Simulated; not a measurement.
# The substitutional impurity Cd_Si in Si3N4 (P6_3/m) at charge 0

Aim: the structure, spin and electronic states of Cd_Si in Si3N4 (P6_3/m) with charge 0. The model is a cell of 126 host atoms with 1 Si taken out and 1 Cd put in.

Method: plane-wave PAW DFT, PBEsol; relaxation and single points of a defect supercell.

**1. The structure**

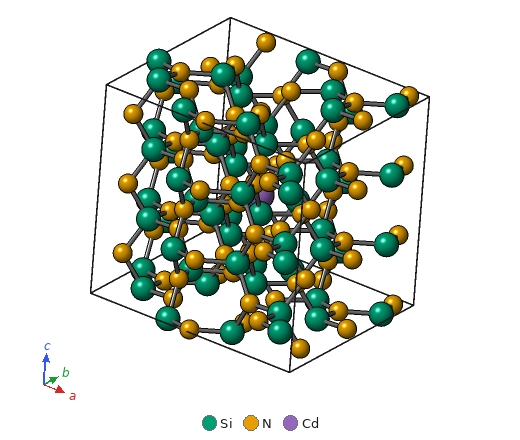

The starting structure, seen slightly off an axis (silicon teal, nitrogen orange, cadmium purple). Some periodic images of atoms are drawn too.

The cell holds 126 atoms: 53 Si, 72 N and 1 Cd. Cell: a = 13.206 Å, b = 13.206 Å, c = 8.731 Å, α = 90.0°, β = 90.0°, γ = 120.0°. It derives from Si3N4 (space group P6_3/m). Nearest the centre at fractional (0.353, 0.473, 0.583): Cd44 at 0.00 Å, N62 at 1.73 Å, N113 at 1.74 Å, N71 at 1.74 Å, N67 at 1.74 Å, Si86 at 2.91 Å, Si2 at 2.91 Å, Si56 at 3.00 Å.

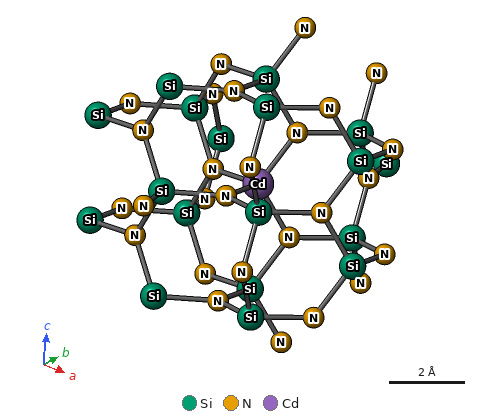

The atoms within 5 Å of the centre.

Screening for the image-charge correction: ε∞ = (4.29, 4.29, 4.37), ε0 = (8.29, 8.29, 8.25), from a response run on this crystal (DFPT, PBEsol) at that run's own cell.

The cell's shortest repeat is 8.7 Å.

The run is spin-polarised, with the moment locked to 2 μB.

**2. Relaxing the atoms, PBEsol**

Random displacements of about 0.05 Å break the site symmetry at the start, so that the relaxation can reach a distorted minimum if there is one. Forces are taken at one point at (¼, ¼, ¼). The moment is locked at 2 μB to get this spin state; other moments, where tried, are runs of their own.

q0_M2.relax/input.yaml reads:

```yaml
crystal:
  lattice:
    - [11.43668588, 6.60297367, 0.0]
    - [-11.43668588, 6.60297367, 0.0]
    - [0.0, 0.0, 2.91025578]
  atoms:
    - { symbol: Si, position: [0.01950046, 0.80655545, 0.75] }
    - { symbol: Si, position: [0.3528338, 0.47322211, 0.75] }
    - { symbol: Si, position: [0.68616713, 0.13988878, 0.75] }
    - { symbol: Si, position: [0.21294502, 0.01950046, 0.25] }
    - { symbol: Si, position: [0.54627835, 0.68616713, 0.25] }
    - { symbol: Si, position: [0.87961168, 0.3528338, 0.25] }
    - { symbol: Si, position: [0.13988878, 0.45372165, 0.25] }
    - { symbol: Si, position: [0.47322211, 0.12038832, 0.25] }
    - { symbol: Si, position: [0.80655545, 0.78705498, 0.25] }
    - { symbol: Si, position: [0.19344455, 0.21294502, 0.75] }
    - { symbol: Si, position: [0.52677789, 0.87961168, 0.75] }
    - { symbol: Si, position: [0.86011122, 0.54627835, 0.75] }
    - { symbol: Si, position: [0.12038832, 0.6471662, 0.75] }
    - { symbol: Si, position: [0.45372165, 0.31383287, 0.75] }
    - { symbol: Si, position: [0.78705498, 0.98049954, 0.75] }
    - { symbol: Si, position: [0.31383287, 0.86011122, 0.25] }
    - { symbol: Si, position: [0.6471662, 0.52677789, 0.25] }
    - { symbol: Si, position: [0.98049954, 0.19344455, 0.25] }
    - { symbol: "N", position: [0.0, 0.66666667, 0.75] }
    - { symbol: "N", position: [0.33333333, 0.33333333, 0.75] }
    - { symbol: "N", position: [0.66666667, 0.0, 0.75] }
    - { symbol: "N", position: [0.0, 0.33333333, 0.25] }
    - { symbol: "N", position: [0.33333333, 0.0, 0.25] }
    - { symbol: "N", position: [0.66666667, 0.66666667, 0.25] }
    - { symbol: "N", position: [0.21345843, 0.45653274, 0.75] }
    - { symbol: "N", position: [0.54679176, 0.12319941, 0.75] }
    - { symbol: "N", position: [0.8801251, 0.78986608, 0.75] }
    - { symbol: "N", position: [0.09025902, 0.8801251, 0.25] }
    - { symbol: "N", position: [0.42359235, 0.54679176, 0.25] }
    - { symbol: "N", position: [0.75692569, 0.21345843, 0.25] }
    - { symbol: "N", position: [0.12319941, 0.57640765, 0.25] }
    - { symbol: "N", position: [0.45653274, 0.24307431, 0.25] }
    - { symbol: "N", position: [0.78986608, 0.90974098, 0.25] }
    - { symbol: "N", position: [0.21013392, 0.09025902, 0.75] }
    - { symbol: "N", position: [0.54346726, 0.75692569, 0.75] }
    - { symbol: "N", position: [0.87680059, 0.42359235, 0.75] }
    - { symbol: "N", position: [0.1198749, 0.21013392, 0.25] }
    - { symbol: "N", position: [0.45320824, 0.87680059, 0.25] }
    - { symbol: "N", position: [0.78654157, 0.54346726, 0.25] }
    - { symbol: "N", position: [0.24307431, 0.78654157, 0.75] }
    - { symbol: "N", position: [0.57640765, 0.45320824, 0.75] }
    - { symbol: "N", position: [0.90974098, 0.1198749, 0.75] }
  supercell: [1, 1, 3]
  defects: [{ substitution: { at: 43, symbol: Cd } }]
basis:
  ecutwfc: 420
  xc_grid: 2
hamiltonian:
  xc: pbesol
  pseudopotentials: { kind: paw, paw: { folder: soft_1 }, xc_functional: pbe }
kpoints:
  mp_grid: { grid: [1, 1, 1], shift: [0.25, 0.25, 0.25] }
magnetization:
  spin_polarized: true
  initial_magnetization: 2
  spin_locking: { lock_magnetization: hard }
scf:
  occupations: { method: fixed }
  max_iter: 80
output:
  forces: true
  charged_corrections: { epsilon: [4.29, 4.29, 4.37], static_epsilon: [8.29, 8.29, 8.25] }
relax:
  f_tol: 0.02
  max_steps: 80
  random_displacement: { amplitude: 0.05, seed: 8743 }
checkpoint:
  write: "../q0_M2.relax.run"
  compress: false
  write_wavefunctions: true
  write_every: 100000
```

Run with:

```console
dft run input.yaml --threads 8 --pin off --max-ram 15073MiB --backend cpu --events-out ev --progress --plain --runs-dir out
```

Numbers of over 12 decimals in the logs are rounded to 6 here.

Output:

```text
[... repeated set-up lines and file paths are left out, and long positions are rounded to six places ...]
Engine: dft, aarch64-unknown-linux-gnu
Pseudopotentials: kind: paw
Pseudopotential: Si, paw, valence charge 4, recommended cutoff 420 eV (normal), soft_1/Si.paw
Pseudopotential: N, paw, valence charge 5, recommended cutoff 420 eV (normal), soft_1/N.paw
Pseudopotential: Cd, paw, valence charge 20, recommended cutoff 420 eV (normal), soft_1/Cd.paw
Functional definition: PBEsol
  exchange = pbesol_x
  correlation = pbesol_c
Crystal: 126 atoms, lattice volume = 1318.628 Å³
Basis set: ecut = 420 eV, 25805 PW (Γ), exchange–correlation on 180×180×120 points (8 copies of the dense FFT grid, shifted against one another)
Bands: 423, of which v1, the nominal top of the filled ones, is band 296 counted from 1 (295 counted from 0)
Symmetry: 1 space group operations
k-points: 1
Non-local potential: Si, projectors of the file, l = 0: 2, l = 1: 2, l = 2: 1
Non-local potential: N, projectors of the file, l = 0: 2, l = 1: 2, l = 2: 1
Non-local potential: Cd, projectors of the file, l = 0: 3, l = 1: 2, l = 2: 2, l = 3: 1
PAW form: soft (Blöchl's): semilocal exchange-correlation on the pseudo side does not see the compensation charge
PAW frozen core: Si, regenerated for the run's functional, and the local potential with it (the file was generated under x = pbe(κ = 0.804, μ = 0.219515), c = pbe(β = 0.066725))
PAW frozen core: N, regenerated for the run's functional, and the local potential with it (the file was generated under x = pbe(κ = 0.804, μ = 0.219515), c = pbe(β = 0.066725))
PAW frozen core: Cd, regenerated for the run's functional, and the local potential with it (the file was generated under x = pbe(κ = 0.804, μ = 0.219515), c = pbe(β = 0.066725))
PAW one-centre angular grid: Si, 110 points (default); XC on 64 Gauss nodes
PAW one-centre angular grid: N, 110 points (default); XC on 64 Gauss nodes
PAW one-centre angular grid: Cd, 590 points (default); XC on 64 Gauss nodes
Initial density: superposition of atomic densities (chi_scale 0.1, normalization cell, long waves kept (reshape's long-wave potential 0.53 eV rms))
Starting moments: Σ|m| = 2 μB on 126 of 126 sites
Initial wavefunctions: pseudopotential atomic-orbital guess
Functional: x = pbesol(κ = 0.804, μ = 0.123457), c = pbesol(β = 0.046)
SCF iter   1: F=—  HF=-68609.108042 eV  |F-HF|=—  |Δ(HF+E_count)|=         —  Δρ=7.46e-2 (↑7.46e-2 ↓7.36e-2)  dr2=3.32e2  dr2_m=1.21e-1  M=2.000 μB ∫|m|=2.017 μB  β_m=0.30  ethr=3.10e-3  ⟨swp⟩=7.0  Hψ=3332  notcnv=0  defer=244
preconditioner: auto → Resta (q_TF=auto, 2.387 Å⁻¹)  ε∞=3.6  [insulator: Δε(μ)=0.045 eV  Ē_g=15.408 eV  n_scr=294 (ndim 8)  ℏωp=24.7 eV  f_vac=0.011  ε∞_Penn≈3.6]
spin=Collinear: Resta preconditioning applied to the charge; magnetization (m = ρ↑ − ρ↓) channel mixes plain (no charge-response kernel on spin).
SCF iter   2: F=—  HF=-68530.998974 eV  |F-HF|=—  |Δ(HF+E_count)|=    7.81e1  Δρ=3.86e-2 (↑3.86e-2 ↓3.79e-2)  dr2=8.05e1  dr2_m=2.44e-1  M=2.000 μB ∫|m|=2.256 μB  β_m=0.43  ethr=3.10e-3  ⟨swp⟩=3.5  Hψ=1471  notcnv=0  defer=249
SCF iter   3: F=—  HF=-68509.118651 eV  |F-HF|=—  |Δ(HF+E_count)|=    2.19e1  Δρ=1.52e-2 (↑1.49e-2 ↓1.52e-2)  dr2=6.78e0  dr2_m=6.44e-2  M=2.000 μB ∫|m|=2.451 μB  β_m=0.54  ethr=3.10e-3  ⟨swp⟩=3.5  Hψ=1202  notcnv=0  defer=249
SCF iter   4: F=—  HF=-68508.320193 eV  |F-HF|=—  |Δ(HF+E_count)|=   7.98e-1  Δρ=8.33e-3 (↑6.19e-3 ↓8.33e-3)  dr2=2.21e0  dr2_m=7.61e-2  M=2.000 μB ∫|m|=2.181 μB  β_m=0.60  ethr=1.15e-3  ⟨swp⟩=2.5  Hψ=881  notcnv=0  defer=249
SCF iter   5: F=—  HF=-68508.158510 eV  |F-HF|=—  |Δ(HF+E_count)|=   1.62e-1  Δρ=3.57e-3 (↑1.95e-3 ↓3.57e-3)  dr2=5.28e-1  dr2_m=1.54e-2  M=2.000 μB ∫|m|=2.123 μB  β_m=0.51  ethr=3.73e-4  ⟨swp⟩=3.0  Hψ=1111  notcnv=0  defer=250
SCF iter   6: F=—  HF=-68508.106152 eV  |F-HF|=—  |Δ(HF+E_count)|=   5.24e-2  Δρ=1.30e-3 (↑8.32e-4 ↓1.30e-3)  dr2=6.82e-2  dr2_m=3.37e-3  M=2.000 μB ∫|m|=2.111 μB  β_m=0.69  ethr=8.93e-5  ⟨swp⟩=2.5  Hψ=1177  notcnv=0  defer=250
SCF iter   7: F=—  HF=-68508.125603 eV  |F-HF|=—  |Δ(HF+E_count)|=   1.95e-2  Δρ=1.03e-3 (↑4.22e-4 ↓1.03e-3)  dr2=3.66e-2  dr2_m=2.05e-3  M=2.000 μB ∫|m|=2.083 μB  β_m=0.64  ethr=1.15e-5  ⟨swp⟩=4.0  Hψ=1276  notcnv=0  defer=250
SCF iter   8: F=—  HF=-68508.129913 eV  |F-HF|=—  |Δ(HF+E_count)|=   4.31e-3  Δρ=8.10e-4 (↑2.59e-4 ↓8.10e-4)  dr2=2.13e-2  dr2_m=1.31e-3  M=2.000 μB ∫|m|=2.074 μB  β_m=0.54  ethr=6.19e-6  ⟨swp⟩=3.5  Hψ=1129  notcnv=0  defer=250
SCF iter   9: F=—  HF=-68508.129715 eV  |F-HF|=—  |Δ(HF+E_count)|=   1.98e-4  Δρ=2.00e-4 (↑1.20e-4 ↓2.00e-4)  dr2=2.03e-3  dr2_m=6.39e-5  M=2.000 μB ∫|m|=2.070 μB  β_m=0.57  ethr=3.61e-6  ⟨swp⟩=2.0  Hψ=1040  notcnv=0  defer=250
SCF iter  10: F=—  HF=-68508.130098 eV  |F-HF|=—  |Δ(HF+E_count)|=   3.84e-4  Δρ=8.33e-5 (↑4.92e-5 ↓8.33e-5)  dr2=3.43e-4  dr2_m=1.32e-5  M=2.000 μB ∫|m|=2.067 μB  β_m=0.68  ethr=3.42e-7  ⟨swp⟩=2.0  Hψ=1167  notcnv=0  defer=250
SCF iter  11: F=—  HF=-68508.130538 eV  |F-HF|=—  |Δ(HF+E_count)|=   4.39e-4  Δρ=5.52e-5 (↑3.22e-5 ↓5.52e-5)  dr2=1.27e-4  dr2_m=5.72e-6  M=2.000 μB ∫|m|=2.066 μB  β_m=0.63  ethr=5.79e-8  ⟨swp⟩=2.0  Hψ=1229  notcnv=0  defer=250
SCF iter  12: F=—  HF=-68508.130589 eV  |F-HF|=—  |Δ(HF+E_count)|=   5.19e-5  Δρ=2.48e-5 (↑1.54e-5 ↓2.48e-5)  dr2=2.42e-5  dr2_m=1.25e-6  M=2.000 μB ∫|m|=2.066 μB  β_m=0.64  ethr=2.14e-8  ⟨swp⟩=2.0  Hψ=1134  notcnv=0  defer=250
SCF iter  13: F=-68508.130611 eV  HF=-68508.130609 eV  |F-HF|=1.59e-6  |Δ(HF+E_count)|=   1.96e-5  Δρ=6.22e-6 (↑5.57e-6 ↓6.22e-6)  dr2=1.73e-6  dr2_m=7.83e-8  M=2.000 μB ∫|m|=2.066 μB  ethr=1.69e-9  ⟨swp⟩=3.5  Hψ=2041  notcnv=0
SCF 1 converged in 13 iterations: F = -68508.130611 eV  dr2 = 1.73e-6
  greatest PAW one-centre occupation: 1.000 electrons in one spin orbital (limit 2), on the Cd atom at site 43 (counted from 0), in its partial waves of l = 0
relax step   1: F+E_penalty+E_count = -68508.13061070 eV  Δ(F+E_penalty+E_count) = +0.000e0 eV  max|allowed force component| = 1.381e1 eV/Å  Δτ_max = 0.0000 Å  (13 SCF iters, dr2 threshold 1.00e-5 eV, accepted)
[... the SCF cycles and remarks between the steps are left out from here to the last step ...]
relax step   2: F+E_penalty+E_count = -68515.50258286 eV  Δ(F+E_penalty+E_count) = -7.372e0 eV  max|allowed force component| = 5.021e0 eV/Å  Δτ_max = 0.1873 Å  (12 SCF iters, dr2 threshold 1.00e-4 eV, accepted)
relax step   3: F+E_penalty+E_count = -68518.25484056 eV  Δ(F+E_penalty+E_count) = -2.752e0 eV  max|allowed force component| = 5.772e-1 eV/Å  Δτ_max = 0.1759 Å  (13 SCF iters, dr2 threshold 1.00e-4 eV, accepted)
relax step   4: F+E_penalty+E_count = -68518.29732614 eV  Δ(F+E_penalty+E_count) = -4.249e-2 eV  max|allowed force component| = 6.753e-1 eV/Å  Δτ_max = 0.1629 Å  (9 SCF iters, dr2 threshold 2.08e-5 eV, accepted)
relax step   5: F+E_penalty+E_count = -68518.36644609 eV  Δ(F+E_penalty+E_count) = -6.912e-2 eV  max|allowed force component| = 1.454e-1 eV/Å  Δτ_max = 0.1136 Å  (9 SCF iters, dr2 threshold 2.85e-5 eV, accepted)
relax step   6: F+E_penalty+E_count = -68518.36973684 eV  Δ(F+E_penalty+E_count) = -3.291e-3 eV  max|allowed force component| = 1.845e-1 eV/Å  Δτ_max = 0.0390 Å  (10 SCF iters, dr2 threshold 1.32e-6 eV, accepted)
relax step   7: F+E_penalty+E_count = -68518.37553399 eV  Δ(F+E_penalty+E_count) = -5.797e-3 eV  max|allowed force component| = 8.608e-2 eV/Å  Δτ_max = 0.0176 Å  (8 SCF iters, dr2 threshold 2.13e-6 eV, accepted)
relax step   8: F+E_penalty+E_count = -68518.37621235 eV  Δ(F+E_penalty+E_count) = -6.784e-4 eV  max|allowed force component| = 2.900e-2 eV/Å  Δτ_max = 0.0040 Å  (7 SCF iters, dr2 threshold 1.61e-6 eV, accepted)
SCF iter   1: F=—  HF=-68518.376848 eV  |F-HF|=—  |Δ(HF+E_count)|=         —  Δρ=8.59e-5 (↑6.40e-5 ↓8.59e-5)  dr2=2.90e-4  dr2_m=1.12e-5  M=2.000 μB ∫|m|=2.139 μB  β_m=0.30  ethr=3.89e-7  ⟨swp⟩=4.0  Hψ=1608  notcnv=0  defer=250
SCF iter   2: F=—  HF=-68518.376814 eV  |F-HF|=—  |Δ(HF+E_count)|=   3.38e-5  Δρ=5.16e-5 (↑4.55e-5 ↓5.16e-5)  dr2=9.53e-5  dr2_m=3.24e-6  M=2.000 μB ∫|m|=2.139 μB  β_m=0.39  ethr=4.89e-8  ⟨swp⟩=2.0  Hψ=864  notcnv=0  defer=244
SCF iter   3: F=—  HF=-68518.376376 eV  |F-HF|=—  |Δ(HF+E_count)|=   4.38e-4  Δρ=3.11e-5 (↑2.79e-5 ↓3.11e-5)  dr2=3.69e-5  dr2_m=1.24e-6  M=2.000 μB ∫|m|=2.139 μB  β_m=0.56  ethr=1.61e-8  ⟨swp⟩=2.5  Hψ=883  notcnv=0  defer=244
SCF iter   4: F=—  HF=-68518.376369 eV  |F-HF|=—  |Δ(HF+E_count)|=   7.74e-6  Δρ=1.90e-5 (↑6.55e-6 ↓1.90e-5)  dr2=1.14e-5  dr2_m=7.79e-7  M=2.000 μB ∫|m|=2.139 μB  β_m=0.47  ethr=6.24e-9  ⟨swp⟩=2.0  Hψ=1051  notcnv=0  defer=244
SCF iter   5: F=—  HF=-68518.376367 eV  |F-HF|=—  |Δ(HF+E_count)|=   1.07e-6  Δρ=4.00e-6 (↑3.56e-6 ↓4.00e-6)  dr2=5.50e-7  dr2_m=2.21e-8  M=2.000 μB ∫|m|=2.139 μB  β_m=0.57  ethr=1.92e-9  ⟨swp⟩=2.0  Hψ=1050  notcnv=0  defer=244
SCF iter   6: F=—  HF=-68518.376367 eV  |F-HF|=—  |Δ(HF+E_count)|=   2.59e-8  Δρ=1.84e-6 (↑1.15e-6 ↓1.84e-6)  dr2=1.03e-7  dr2_m=7.98e-9  M=2.000 μB ∫|m|=2.139 μB  β_m=0.59  ethr=9.29e-11  ⟨swp⟩=2.0  Hψ=1123  notcnv=0  defer=244
iter 7 did not close the SCF: its close was put off for a magnetic moment that had not settled (scf_convergence_deferred on its scf_iter line)
SCF iter   7: F=-68518.376367 eV  HF=-68518.376367 eV  |F-HF|=1.12e-8  |Δ(HF+E_count)|=   2.95e-9  Δρ=9.27e-7 (↑4.33e-7 ↓9.27e-7)  dr2=2.27e-8  dr2_m=1.88e-9  M=2.000 μB ∫|m|=2.139 μB  β_m=0.59  ethr=1.69e-11  ⟨swp⟩=3.0  Hψ=2014  notcnv=0
SCF iter   8: F=-68518.376367 eV  HF=-68518.376367 eV  |F-HF|=1.19e-9  |Δ(HF+E_count)|=  5.82e-10  Δρ=4.31e-7 (↑2.45e-7 ↓4.31e-7)  dr2=5.09e-9  dr2_m=4.74e-10  M=2.000 μB ∫|m|=2.139 μB  ethr=3.84e-12  ⟨swp⟩=1.0  Hψ=1905  notcnv=0
SCF 9 converged in 8 iterations: F = -68518.376367 eV  dr2 = 5.09e-9
relax step   9: F+E_penalty+E_count = -68518.37636744 eV  Δ(F+E_penalty+E_count) = -1.551e-4 eV  max|allowed force component| = 5.640e-3 eV/Å  Δτ_max = 0.0014 Å  (8 SCF iters, accepted)
NSCF: frozen V_eff on 1 k-points
the band table was solved once a step of the walk had ended and its energy, with any forces and stress, was formed, with the checks that follow a solve (4429 applications of the Hamiltonian). They found nothing against the state; [...]
SCF converged after 8 iterations
Stability checked in part: among states of this total moment the steps that led to this state did not find it unstable. No probe was made; neither looks for a lower state of another moment (fixed_total_moment; see scf.lower_state_search)
Magnetization: 2.0000 μB (297.0000 up, 295.0000 down)
Absolute magnetization: 2.1416 μB (∫|ρ↑−ρ↓|, with the PAW one-centre terms)
Spin contamination: 0.0038 ħ² per cell (⟨S²⟩ above its minimum at these occupations)
Per-site moments (μB) at R_I (Å): [(-4.8067445799142155e-5, 0.711604), (0.000314038, 0.682553), (2.976804282284838e-5, 0.709309), [... 123 left out ...]
Free energy (F): -68518.376367 eV
Harris-Foulkes:  -68518.376367 eV  (|F-HF|=1.19e-9)
Internal energy: -68518.376367 eV  (E = F + TS)
E sigma→0 (E₀):  -68518.376367 eV
Fermi energy:    8.077901 (↑ 8.012883, ↓ 8.077901) eV
--- Per-component energies (eV) ---
  E_band       = 60.913926
  E_kinetic    = 12364.338001
  E_local      = -23001.720022  (includes V_loc(G=0)·N_el)
  E_nonlocal   = 3781.960592
  E_hartree    = 8676.400077
  E_xc         = -7478.343666
  E_vxc        = -8285.439019  (∫ρ·V_xc dr)
  E_paw        = -39326.920190  (= ΣΔE_a)
  E_vpaw       = -2151.090264  (= ΣTr[D̂ρ^β])
  E_aug_tail   = 0.065108  (compensation charges beyond the density's cutoff)
  E_ewald      = -23538.194060
  E_core_change = 4.037793  (= ΣΔE_core)
  E_smearing   = -0.000000  (= −TS)
  E_closure    = -0.000000  (closes the sum)
  Σ components = -68518.376367   (vs F -68518.376367, Δ=0.00e0)
--- Forces (eV/Å), atoms counted from 1 ---
  atom   1  Si    -0.00175172    -0.00009205     0.00104248
  atom   2  Si    -0.00287741     0.00324703    -0.00110007
  [... 41 atoms left out ...]
  atom  44  Cd    -0.00104137     0.00074865     0.00238865
  [... 2 atoms left out ...]
  atom  47  Si     0.00007061     0.00132708    -0.00068854
  [... 4 atoms left out ...]
  atom  52  Si     0.00210924     0.00201176    -0.00109838
  [... 3 atoms left out ...]
  atom  56  Si     0.00035573     0.00111594     0.00130446
  [... 5 atoms left out ...]
  atom  62  N     -0.00171980    -0.00500592    -0.00164410
  [... 4 atoms left out ...]
  atom  67  N      0.00068924     0.00120618    -0.00104223
  [... 3 atoms left out ...]
  atom  71  N      0.00296190    -0.00302526    -0.00387639
  [... 14 atoms left out ...]
  atom  86  Si    -0.00024735    -0.00425624     0.00005695
  [... 26 atoms left out ...]
  atom 113  N      0.00317268     0.00259211     0.00021403
  [... 13 atoms left out ...]
  max |Σ_I F_I| component: 2.19e-5 eV/Å
--- Band table (eV) ---
  k-point 0 ↑: bands = ["-92.3046", "-53.4467", "-53.4293", "-53.3956", [... 415 left out ...] "17.3016", "17.3528", "17.3655", "17.3821"]
  k-point 0 ↓: bands = ["-92.2445", "-53.3920", "-53.3667", "-53.3373", [... 415 left out ...] "17.3136", "17.3632", "17.3751", "17.3910"]
--- Relaxed structure (9 steps of the walk, 9 accepted, 0 SCFs on fresh bases) ---
  F+E_penalty+E_count = -68518.37636744 eV   max|allowed force component| = 5.640e-3 eV/Å
  atoms:
    - { symbol: Si, position: [0.018745, 0.805394, 0.247852] }
    - { symbol: Si, position: [0.352395, 0.476506, 0.247228] }
    [... 41 atoms left out ...]
    - { symbol: Cd, position: [0.357209, 0.477209, 0.582442] }
    [... 2 atoms left out ...]
    - { symbol: Si, position: [0.553382, 0.693566, 0.411053] }
    [... 4 atoms left out ...]
    - { symbol: Si, position: [0.185465, 0.200426, 0.583112] }
    [... 3 atoms left out ...]
    - { symbol: Si, position: [0.458603, 0.309947, 0.583544] }
    [... 5 atoms left out ...]
    - { symbol: N, position: [0.328361, 0.307432, 0.583490] }
    [... 4 atoms left out ...]
    - { symbol: N, position: [0.185180, 0.441083, 0.582341] }
    [... 3 atoms left out ...]
    - { symbol: N, position: [0.437947, 0.560528, 0.386754] }
    [... 14 atoms left out ...]
    - { symbol: Si, position: [0.352571, 0.476330, 0.917838] }
    [... 26 atoms left out ...]
    - { symbol: N, position: [0.438826, 0.559906, 0.778223] }
    [... 13 atoms left out ...]
```

It took 7.2 min on 8 threads of Arm Neoverse V1, shared host; peak memory 5.8 GiB; 55 min of CPU time.

(Continued in part 2 of 2.)

[Logs are printed without paths, hosts, clocks, repeated set-up lines and the standing remarks that a program may print on its own settings, such as how far it seeks lower states.]

[Hosts, paths, dates, database ids (printed as entryN), source tags and the programs' standing remarks are cut or masked in the printed files.]

[A defect's name tells the site on which it was built; relaxed atoms can leave that site.]

[For some hosts the program warned that the k-mesh of the response run may be too coarse for force constants and the static dielectric constant; such warnings are not shown here.]
